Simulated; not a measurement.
# Charge states of O_i in HfO₂

An O interstitial, placed in a void with 6 neighbours (O_i) in HfO₂ (P2₁/c), in a supercell of 96 atoms. The energies are r²SCAN results of an electronic-structure code. Formation energies are given with chemical potentials of the pure elements. For O this is the O-rich limit, where the defect costs the least; under Hf-rich conditions every energy is 5.69 eV higher. Each straight piece belongs to one charge state, whose charge is the slope; dots mark the transition levels.

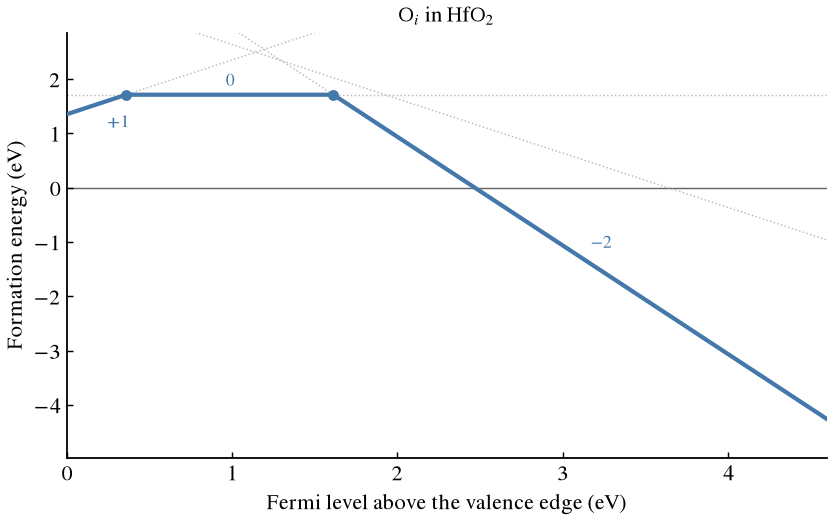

From the valence edge to the conduction edge the lowest charge state goes +1 → 0 → −2. The transition levels are ε(+1/0) = 0.36 eV and ε(0/−2) = 1.61 eV, counted from the valence edge. −1 is never the lowest state: the defect goes from 0 straight to −2, which is called negative-U behaviour. The formation energy is negative above about 2.5 eV; the crystal would take up the defect until the Fermi level leaves that range.

| charge state | formation energy at the valence edge (eV) | at the conduction edge (eV) |
| --- | --- | --- |
| +1 | 1.35 | 5.95 |
| 0 | 1.71 | 1.71 |
| −1 | 3.64 | −0.96 |
| −2 | 4.94 | −4.25 |

Charge states from +1 to −2 were run. Only this site was run; in some charge states another one may be lower. The corrections for finite cell size reach 0.17 eV. The gap is 4.60 eV in r²SCAN, as a rule still less than the measured one.

Unless a measurement is named, the values are calculated.

Measured cost of this study's runs, whether or not they are used above, on shared hosts:

| run | level | formula | atoms | charge | k-mesh | cutoff | hardware | runs | wall time |
| --- | --- | --- | --- | --- | --- | --- | --- | --- | --- |
| cell relaxation | r2SCAN | HfO2 | 12 | 0 | 6×6×6 | 500 eV | 1 × NVIDIA GB200 with 32 threads of Arm Neoverse V2 | 1 | 7.2 s |
| relaxation of atoms | r2SCAN | HfO2 | 96 | 0 | 1×1×1 | 500 eV | 1 × NVIDIA GB200 with 32 threads of Arm Neoverse V2 | 2 | 2.7 to 5 s each |
| SCF | r2SCAN | HfO2 | 12 | 0 | 6×6×6 | 500 eV | 1 × NVIDIA GB200 with 32 threads of Arm Neoverse V2 | 1 | 2.3 s |
| SCF | r2SCAN | HfO2 | 96 | 0 | 1×1×1 | 500 eV | 1 × NVIDIA GB200 with 32 threads of Arm Neoverse V2 | 1 | 2.6 s |
| relaxation of atoms | r2SCAN | Hf32O65 | 97 | -2 to 0 | 1×1×1 | 500 eV | 1 × NVIDIA GB200 with 32 threads of Arm Neoverse V2 | 2 | 8.5 to 19 s each |
| relaxation of atoms | r2SCAN, spin-polarised | Hf32O65 | 97 | -2 to +1 | 1×1×1 | 500 eV | 1 × NVIDIA GB200 with 32 threads of Arm Neoverse V2 | 4 | 13 to 18 s each |
| relaxation of atoms | r2SCAN | HfO2 | 24 | 0 | 1×2×2 | 500 eV | 1 × NVIDIA GB200 with 32 threads of Arm Neoverse V2 | 1 | 2.4 s |
| SCF, from a saved state | r2SCAN | Hf32O65 | 97 | -2 to 0 | 2×2×2 | 500 eV | 1 × NVIDIA GB200 with 32 threads of Arm Neoverse V2 | 2 | 5.6 to 5.9 s each |
| SCF and fields at the nuclei, from a saved state | r2SCAN, spin-polarised | Hf32O65 | 97 | -2 to +1 | 2×2×2 | 500 eV | 1 × NVIDIA GB200 with 32 threads of Arm Neoverse V2 | 4 | 14 to 15 s each |
| SCF and bands | r2SCAN | HfO2 | 24 | 0 | 2×4×4 | 500 eV | 1 × NVIDIA GB200 with 32 threads of Arm Neoverse V2 | 1 | 6.4 s |
| place-levels (post-processing) | r2SCAN | Hf32O65 | 97 | 0 | – | – | 32 threads of Arm Neoverse V2 | 1 | 0.41 s |

Each time is that of one step. Some steps read the files of earlier runs, which need not all be listed here.
